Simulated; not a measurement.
# Where the muon stops in LaOF

Aim: the sites at which an implanted muon comes to rest in LaOF, and what a muon-spin experiment would see there. The muon is a hydrogen atom in the runs.

Main program and level: unnamed code; DFT, PBE, plane-wave PAW, PAW set soft_1, spin-polarised where the cell is neutral, scalar-relativistic.

## 1. Starting point

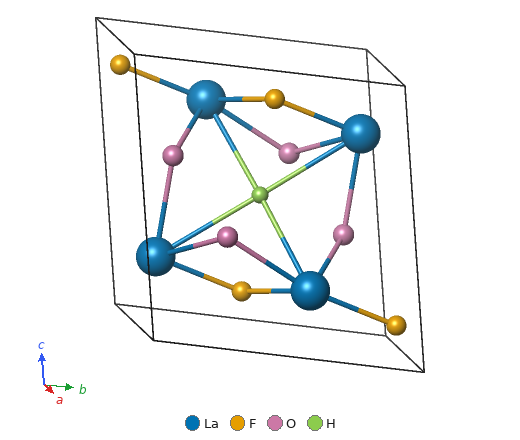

The starting structure, seen slightly off an axis (lanthanum blue, fluorine orange, oxygen pink, hydrogen green).

The cell holds 13 atoms: 4 La, 4 F, 4 O and 1 H. Its edges and angles: a = 4.051 Å, b = 7.017 Å, c = 7.132 Å, α = 99.4°, β = 106.5°, γ = 90.0°. It derives from LaOF. Nearest the centre at fractional (0.014, 0.005, 0.003): H13 at 0.00 Å, O10 at 2.39 Å, O11 at 2.43 Å, O12 at 2.43 Å, F6 at 2.45 Å, O9 at 2.48 Å, F7 at 2.49 Å, La3 at 2.94 Å. The cell carries charge +1.

## 2. Start at (0.014, 0.005, 0.003), cell charge +1

The muon is put into a void, 2.39 Å from the nearest atom. The cell has one electron fewer, as for a bare positive muon.

Input file input.yaml:

```yaml
crystal:
  lattice:
    - [2.0255, 3.50826891, 0.0]
    - [6.0765, -3.50826891, 0.0]
    - [-2.0255, -1.16942297, -6.73733333]
  atoms:
    - { symbol: La, position: [0.863, 0.621, 0.726] }
    - { symbol: La, position: [0.363, 0.121, 0.726] }
    - { symbol: La, position: [0.637, 0.879, 0.274] }
    - { symbol: La, position: [0.137, 0.379, 0.274] }
    - { symbol: F, position: [0.683, 0.561, 0.366] }
    - { symbol: F, position: [0.183, 0.061, 0.366] }
    - { symbol: F, position: [0.817, 0.939, 0.634] }
    - { symbol: F, position: [0.317, 0.439, 0.634] }
    - { symbol: O, position: [0.055, 0.685, 0.11] }
    - { symbol: O, position: [0.555, 0.185, 0.11] }
    - { symbol: O, position: [0.445, 0.815, 0.89] }
    - { symbol: O, position: [0.945, 0.315, 0.89] }
    - { symbol: H, position: [0.01407, 0.00453, 0.00297] }
total_charge: 1
kpoints:
  mp_grid: { grid: [3, 2, 2] }
scf:
  lower_state_search: "off"
  occupations: { method: fermi_dirac, width: 0.02 }
hamiltonian:
  xc: pbe
  pseudopotentials: { kind: paw, paw: { folder: soft_1 } }
output:
  forces: true
# [... lines on directions and stored grids left out ...]
relax:
  f_tol: 0.03
  max_steps: 35
```

Run with:

```sh
dft run input.yaml --threads 4 --pin off --max-ram 8192MiB --backend cpu --events-out ev --progress --plain --runs-dir out
```

Numbers of over 12 decimals in the logs are rounded to 6 here.

The program printed:

```text
Engine: dft, aarch64-unknown-linux-gnu
Pseudopotentials: kind: paw
Pseudopotential: La, paw, valence charge 11, recommended cutoff 420 eV (normal), soft_1/La.paw
Pseudopotential: F, paw, valence charge 7, recommended cutoff 420 eV (normal), soft_1/F.paw
Pseudopotential: O, paw, valence charge 6, recommended cutoff 420 eV (normal), soft_1/O.paw
Pseudopotential: H, paw, valence charge 1, recommended cutoff 420 eV (normal), soft_1/H.paw
Functional definition: PBE
  parameter kappa = 0.804
  parameter beta = 0.066725
  exchange = pbe_x(kappa = kappa, mu = beta*pi^2/3)
  correlation = pbe_c(beta = beta)
Crystal: 13 atoms, lattice volume = 191.502 Å³
Basis set: ecut = 420 eV, 3761 PW (Γ), exchange–correlation on 60×96×96 points (8 copies of the dense FFT grid, shifted against one another)
Bands: 61, of which v1, the nominal top of the filled ones, is band 48 counted from 1 (47 counted from 0)
Symmetry: 1 space group operations
Space group: P1 (ITA 1), of the structure as read, at distance tolerance 5.8e-5 Å
k-points: 8 of 12 (time reversal used)
Non-local potential: La, projectors of the file, l = 0: 3, l = 1: 2, l = 2: 2, l = 3: 3
Non-local potential: F, projectors of the file, l = 0: 2, l = 1: 2, l = 2: 1
Non-local potential: O, projectors of the file, l = 0: 2, l = 1: 2, l = 2: 1
Non-local potential: H, projectors of the file, l = 0: 2, l = 1: 1
PAW form: soft (Blöchl's): semilocal exchange-correlation on the pseudo side does not see the compensation charge
PAW one-centre angular grid: La, 590 points (default); XC on 64 Gauss nodes
PAW one-centre angular grid: F, 110 points (default); XC on 64 Gauss nodes
PAW one-centre angular grid: O, 110 points (default); XC on 64 Gauss nodes
PAW one-centre angular grid: H, 110 points (default); XC on 64 Gauss nodes
Initial density: superposition of atomic densities (chi_scale 0.1, normalization cell, long waves kept (reshape's long-wave potential 0.09 eV rms))
Initial wavefunctions: pseudopotential atomic-orbital guess
Functional: x = pbe(κ = 0.804, μ = 0.219515), c = pbe(β = 0.066725)
SCF iter   1: F=—  HF=-30561.392736 eV  |F-HF|=—  |Δ(HF+E_count)|=         —  Δρ=1.67e-1  dr2=6.88e1  ethr=3.10e-3  ⟨swp⟩=4.4  Hψ=1818  notcnv=0
preconditioner: auto → Resta (q_TF=auto, 2.432 Å⁻¹)  ε∞=6.4  [insulator: Δε(μ)=1.586 eV  Ē_g=10.858 eV  σ=0.020 eV  W_gap=1.00  n_scr=50 (ndim 8)  ℏωp=25.2 eV  f_vac=0.000  D(μ)=0.00/eV (n_scr^D=0)  ε∞_Penn≈6.4]
SCF iter   2: F=—  HF=-30549.761900 eV  |F-HF|=—  |Δ(HF+E_count)|=    1.16e1  Δρ=8.75e-2  dr2=9.08e0  ethr=3.10e-3  ⟨swp⟩=7.2  Hψ=1753  notcnv=0  defer=63
SCF iter   3: F=—  HF=-30547.954699 eV  |F-HF|=—  |Δ(HF+E_count)|=    1.81e0  Δρ=2.75e-2  dr2=2.77e0  ethr=3.10e-3  ⟨swp⟩=5.1  Hψ=1103  notcnv=0  defer=49
[...]
relax step   5: F+E_penalty+E_count = -30552.29871022 eV  Δ(F+E_penalty+E_count) = -3.265e-1 eV  max|allowed force component| = 1.161e0 eV/Å  Δτ_max = 0.1950 Å  (7 SCF iters, dr2 threshold 3.35e-5 eV, accepted)
[...]
relax step  10: F+E_penalty+E_count = -30555.09257964 eV  Δ(F+E_penalty+E_count) = -4.741e-2 eV  max|allowed force component| = 2.919e-1 eV/Å  Δτ_max = 0.1500 Å  (6 SCF iters, dr2 threshold 4.45e-5 eV, accepted)
[...]
relax step  14: F+E_penalty+E_count = -30555.11236088 eV  Δ(F+E_penalty+E_count) = -1.188e-3 eV  max|allowed force component| = 1.596e-2 eV/Å  Δτ_max = 0.0180 Å  (8 SCF iters, accepted)
NSCF: frozen V_eff on 8 k-points
[...]
SCF converged after 8 iterations
Free energy (F): -30555.112361 eV
Harris-Foulkes:  -30555.112361 eV  (|F-HF|=3.46e-8)
Internal energy: -30555.112361 eV  (E = F + TS)
E sigma→0 (E₀):  -30555.112361 eV
Fermi energy:    10.367729 eV
[...]
--- Forces (eV/Å), atoms counted from 1 ---
  atom   1  La     0.00626052    -0.00298201     0.01009828
  atom   2  La    -0.01174816     0.00609135    -0.01596281
  atom   3  La     0.00279938    -0.00294641    -0.00148093
  atom   4  La    -0.00333473    -0.00664145    -0.00554398
  atom   5  F      0.00513442    -0.00067310    -0.00064873
  atom   6  F     -0.00119054     0.00057261     0.00238544
  atom   7  F      0.00066171    -0.00271510     0.00205385
  atom   8  F     -0.00422357     0.00495936     0.00154343
  atom   9  O      0.00450891     0.00322567    -0.00443910
  atom  10  O      0.00048449     0.00551670     0.00344431
  atom  11  O     -0.00792758     0.00199663    -0.00361958
  atom  12  O      0.00422764     0.00586987     0.00456851
  atom  13  H      0.00432943    -0.01229954     0.00761221
  max |Σ_I F_I| component: 2.54e-5 eV/Å
--- Band table (eV; the first three rows and the last of 8) ---
  k-point 0: bands = [... 44 lower, 7.4714, 7.8176, 7.8875, 8.0449, 12.8248, 12.8797, 13.1931, 13.3077, ... 9 higher]
  k-point 1: bands = [... 44 lower, 7.4898, 7.6437, 7.8717, 7.9480, 12.8724, 13.1075, 13.2419, 13.2693, ... 9 higher]
  k-point 2: bands = [... 44 lower, 7.5579, 7.6633, 7.8049, 7.9924, 12.8592, 12.9074, 13.3262, 13.3874, ... 9 higher]
  k-point 7: bands = [... 44 lower, 7.7471, 7.8492, 7.9840, 8.0758, 12.7763, 12.9369, 13.2355, 13.2822, ... 9 higher]
--- Relaxed structure (14 steps of the walk, 13 accepted, 0 SCFs on fresh bases) ---
  F+E_penalty+E_count = -30555.11236088 eV   max|allowed force component| = 1.596e-2 eV/Å
  atoms:
    - { symbol: La, position: [0.870484, 0.626020, 0.776393] }
    - { symbol: La, position: [0.374795, 0.122084, 0.741116] }
    - { symbol: La, position: [0.602627, 0.846772, 0.228328] }
    - { symbol: La, position: [0.071012, 0.377819, 0.229554] }
    - { symbol: F, position: [0.655263, 0.547160, 0.380767] }
    - { symbol: F, position: [0.162286, 0.059141, 0.372184] }
    - { symbol: F, position: [0.788276, 0.922531, 0.600841] }
    - { symbol: F, position: [0.282823, 0.434563, 0.610523] }
    - { symbol: O, position: [0.044848, 0.676676, 0.131520] }
    - { symbol: O, position: [0.521767, 0.177366, 0.131536] }
    - { symbol: O, position: [0.414494, 0.815756, 0.872642] }
    - { symbol: O, position: [0.918784, 0.295132, 0.870983] }
    - { symbol: H, position: [0.306612, 0.103509, 0.056583] }
```

Elapsed: 46 s, on 4 threads of Arm Neoverse V1, shared host; peak memory 0.62 GiB.

The steps of the relaxation:

```tsv
step	energy less that of the first step (eV)	largest force component (eV/Å)
1	0.0000	6.4166
2	-3.8630	2.4209
3	-4.5101	0.4822
4	-4.7019	0.7325
5	-5.0284	1.1608
6	-5.5805	1.9002
7	-6.5135	2.9497
8	-7.5817	0.6838
9	-7.7748	0.8438
10	-7.8222	0.2919
11	-7.8328	0.4287
12	-7.8408	0.0470
13	-7.8293	0.3120
14	-7.8420	0.0160
```

Relaxation step 13 was tried and not accepted.

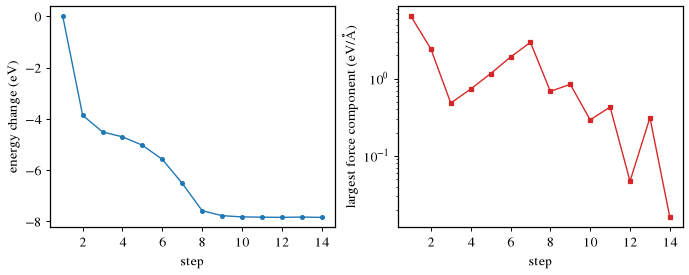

Energy and largest force along the relaxation.

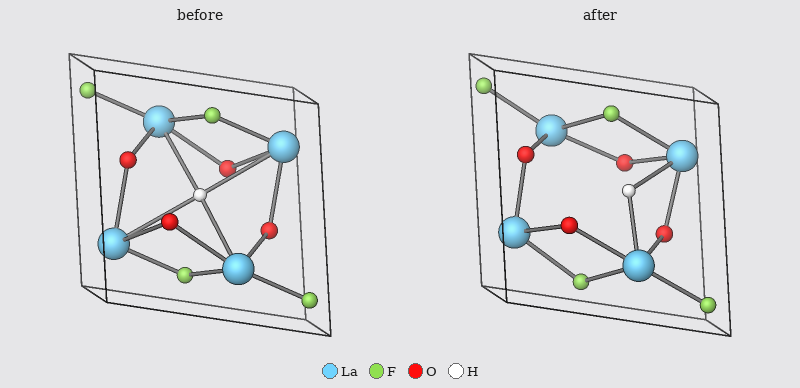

Before and after, at one scale.

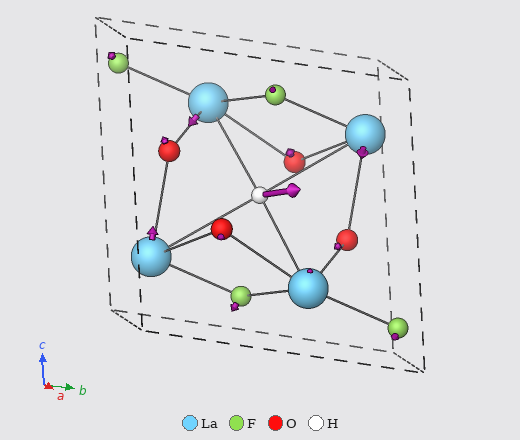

Displacements in the relaxation, scaled; the longest in the cell stands for 1.30 Å.

The atoms that moved most (Å):

```tsv
atom	dx	dy	dz	length
H13	1.085	0.616	-0.361	1.299
La3	-0.173	0.046	0.308	0.356
La4	-0.051	-0.175	0.299	0.351
La1	-0.056	-0.050	-0.340	0.348
O10	-0.157	-0.115	-0.145	0.243
F7	-0.091	-0.004	0.223	0.241
F5	-0.170	-0.066	-0.099	0.208
O9	-0.115	-0.032	-0.145	0.188
```

Final coordinates:

```xyz
13
Lattice="2.0255 3.5083 0.0000 6.0765 -3.5083 0.0000 -2.0255 -1.1694 -6.7373" Properties=species:S:1:pos:R:3 pbc="T T T"
La    3.9946   -0.0503   -5.2308
La   -0.0001    0.0199   -4.9931
La    5.9035   -1.1235   -1.5383
La    1.9747   -1.3448   -1.5466
F     3.8808   -0.0660   -2.5654
F    -0.0658   -0.0734   -2.5075
F     5.9854   -1.1736   -4.0481
F     1.9769   -1.2463   -4.1133
O     3.9363   -2.3704   -0.8861
O     1.8682    1.0544   -0.8862
O     4.0290   -2.4282   -5.8793
O     1.8902    1.1694   -5.8681
H     1.1354    0.6464   -0.3812
```

Nearest to the muon at the end: O 0.98 Å, O 2.33 Å, O 2.33 Å, La 2.37 Å, La 2.46 Å, La 2.46 Å. The second moment of the nuclear dipoles gives a zero-field width Δ of 0.198 μs⁻¹.

## 3. Start at (0.014, 0.005, 0.003), neutral cell

The muon is put into a void, 2.39 Å from the nearest atom. The cell keeps the electron, as for muonium.

Changes to input.yaml since step 2:

```diff
@@ -18,4 +18,5 @@
     - { symbol: O, position: [0.945, 0.315, 0.89] }
-    - { symbol: H, position: [0.01407, 0.00453, 0.00297] }
-total_charge: 1
+    - { symbol: H, position: [0.01407, 0.00453, 0.00297], spin: 0.8 }
+magnetization:
+  spin_polarized: true
 kpoints:
```

The program printed:

```text
[...]
Crystal: 13 atoms, lattice volume = 191.502 Å³
Basis set: ecut = 420 eV, 3761 PW (Γ), exchange–correlation on 60×96×96 points (8 copies of the dense FFT grid, shifted against one another)
Bands: 62, of which v1, the nominal top of the filled ones, is band 49 counted from 1 (48 counted from 0)
Symmetry: 1 space group operations
[...]
k-points: 8 of 12 (time reversal used)
[...]
Starting moments: Σ|m| = 0.8 μB on 1 of 13 sites
[...]
SCF iter   1: F=—  HF=-30554.849847 eV  |F-HF|=—  |Δ(HF+E_count)|=         —  Δρ=9.85e-2 (↑9.77e-2 ↓9.85e-2)  dr2=8.98e1  dr2_m=2.31e-2  M=1.000 μB ∫|m|=1.004 μB  β_m=1.00  ethr=3.10e-3  ⟨swp⟩=4.1  Hψ=3798  notcnv=0
[...]
spin=Collinear: Resta preconditioning applied to the charge; magnetization (m = ρ↑ − ρ↓) channel mixes plain (no charge-response kernel on spin).
[...]
max |Σ_I F_I| component: 1.43e-5 eV/Å
--- Band table (eV; the first three rows and the last of 16) ---
[...]
--- Relaxed structure (5 steps of the walk, 5 accepted, 0 SCFs on fresh bases) ---
  F+E_penalty+E_count = -30543.25402741 eV   max|allowed force component| = 2.482e-2 eV/Å
  atoms:
    - { symbol: La, position: [0.888275, 0.630495, 0.774570] }
    - { symbol: La, position: [0.388990, 0.128508, 0.776015] }
    - { symbol: La, position: [0.613206, 0.872190, 0.224461] }
    - { symbol: La, position: [0.113929, 0.370212, 0.225873] }
    - { symbol: F, position: [0.694684, 0.565423, 0.387380] }
    - { symbol: F, position: [0.197294, 0.065699, 0.392658] }
    - { symbol: F, position: [0.804879, 0.934980, 0.607760] }
    - { symbol: F, position: [0.307554, 0.435286, 0.613103] }
    - { symbol: O, position: [0.067302, 0.686483, 0.132603] }
    - { symbol: O, position: [0.568301, 0.192972, 0.134623] }
    - { symbol: O, position: [0.433906, 0.807743, 0.865857] }
    - { symbol: O, position: [0.934924, 0.314219, 0.867851] }
    - { symbol: H, position: [0.000825623, 0.000318513, 0.000216639] }
[key lines of the parts left out:]
SCF converged after 7 iterations
Magnetization: 1.0000 μB (49.0000 up, 48.0000 down)
Free energy (F): -30543.254027 eV
Fermi energy:    9.047965 eV
```

Run time: 38 s. Hardware: 4 threads; peak memory 0.67 GiB.

Step by step:

```tsv
step	energy less that of the first step (eV)	largest force component (eV/Å)
1	0.0000	7.2345
2	-4.9471	3.4410
3	-6.2897	0.2496
4	-6.3085	0.0827
5	-6.3112	0.0248
```

The atoms that moved most (Å):

```tsv
atom	dx	dy	dz	length
La2	-0.003	0.006	-0.337	0.337
La3	0.011	-0.002	0.334	0.334
La1	0.011	-0.001	-0.327	0.327
La4	-0.003	0.006	0.324	0.324
F6	0.004	0.002	-0.180	0.180
F7	0.004	0.002	0.177	0.177
O10	0.026	-0.010	-0.166	0.168
O11	-0.018	0.015	0.163	0.164
```

Final coordinates:

```xyz
13
Lattice="2.0255 3.5083 0.0000 6.0765 -3.5083 0.0000 -2.0255 -1.1694 -6.7373" Properties=species:S:1:pos:R:3 pbc="T T T"
La    4.0615   -0.0014   -5.2185
La   -0.0030    0.0063   -5.2283
La    6.0873   -1.1711   -1.5123
La    2.0229   -1.1633   -1.5218
F     4.0582    0.0005   -2.6099
F     0.0035    0.0025   -2.6455
F     6.0807   -1.1672   -4.0947
F     2.0261   -1.1651   -4.1307
O     4.0391   -2.3273   -0.8934
O     2.0510    1.1593   -0.9070
O     4.0333   -2.3241   -5.8336
O     2.0452    1.1627   -5.8470
H     0.0032    0.0015   -0.0015
```

Nearest to the muon at the end: O 2.52 Å, O 2.52 Å, O 2.52 Å, O 2.52 Å, F 2.64 Å, F 2.64 Å. The cell's moment is 1.00 μB; no contact coupling was obtained.

## 4. Start at (-0.152, 0.733, 0.023), cell charge +1

The muon is put 0.99 Å from its nearest atom, a rough guess at a bonding site. The cell has one electron fewer, as for a bare positive muon.

Changes to input.yaml since step 3:

```diff
@@ -18,5 +18,4 @@
     - { symbol: O, position: [0.945, 0.315, 0.89] }
-    - { symbol: H, position: [0.01407, 0.00453, 0.00297], spin: 0.8 }
-magnetization:
-  spin_polarized: true
+    - { symbol: H, position: [-0.15215, 0.73332, 0.02313] }
+total_charge: 1
 kpoints:
@@ -31,3 +30,2 @@
   forces: true
-# [... lines on directions and stored grids left out ...]
 relax:
```

The program printed:

```text
[...]
Crystal: 13 atoms, lattice volume = 191.502 Å³
Basis set: ecut = 420 eV, 3761 PW (Γ), exchange–correlation on 60×96×96 points (8 copies of the dense FFT grid, shifted against one another)
Bands: 61, of which v1, the nominal top of the filled ones, is band 48 counted from 1 (47 counted from 0)
Symmetry: 1 space group operations
[...]
k-points: 8 of 12 (time reversal used)
[...]
SCF iter   1: F=—  HF=-30564.636809 eV  |F-HF|=—  |Δ(HF+E_count)|=         —  Δρ=1.65e-1  dr2=6.58e1  ethr=3.10e-3  ⟨swp⟩=4.5  Hψ=1822  notcnv=0
[...]
SCF iter  11: F=-30550.368335 eV  HF=-30550.368335 eV  |F-HF|=9.11e-8  |Δ(HF+E_count)|=   4.80e-5  Δρ=6.01e-5  dr2=7.38e-6  ethr=2.34e-8  ⟨swp⟩=5.6  Hψ=1758  notcnv=0
SCF 1 converged in 11 iterations: F = -30550.368335 eV  dr2 = 7.38e-6
[...]
k-point 7: bands = [... 44 lower, 7.6805, 7.7942, 7.9082, 7.9983, 12.8899, 13.0383, 13.1831, 13.2460, ... 9 higher]
--- Relaxed structure (9 steps of the walk, 9 accepted, 0 SCFs on fresh bases) ---
  F+E_penalty+E_count = -30555.20107899 eV   max|allowed force component| = 9.386e-3 eV/Å
  atoms:
    - { symbol: La, position: [0.924579, 0.610647, 0.742403] }
    - { symbol: La, position: [0.405131, 0.123772, 0.782286] }
    - { symbol: La, position: [0.581406, 0.897199, 0.251064] }
    - { symbol: La, position: [0.103206, 0.371217, 0.219207] }
    - { symbol: F, position: [0.679879, 0.572544, 0.374323] }
    - { symbol: F, position: [0.171905, 0.069603, 0.393228] }
    - { symbol: F, position: [0.821648, 0.930955, 0.620305] }
    - { symbol: F, position: [0.329903, 0.428153, 0.600494] }
    - { symbol: O, position: [0.035321, 0.700827, 0.126050] }
    - { symbol: O, position: [0.560086, 0.189716, 0.134623] }
    - { symbol: O, position: [0.478359, 0.794988, 0.884407] }
    - { symbol: O, position: [0.947001, 0.312749, 0.867289] }
    - { symbol: H, position: [-0.190574, 0.730951, 0.027450] }
[key lines of the parts left out:]
SCF converged after 3 iterations
Free energy (F): -30555.201079 eV
Fermi energy:    10.450818 eV
```

The job ended after 22 s (4 threads; peak memory 0.59 GiB).

[end of part 1 of 2]

[Logs are printed without paths, hosts, clocks, repeated set-up lines and the standing remarks that a program may print on its own settings, such as how far it seeks lower states.]

[Hosts, paths, dates, database ids (printed as entryN), source tags and the programs' standing remarks are cut or masked in the printed files.]
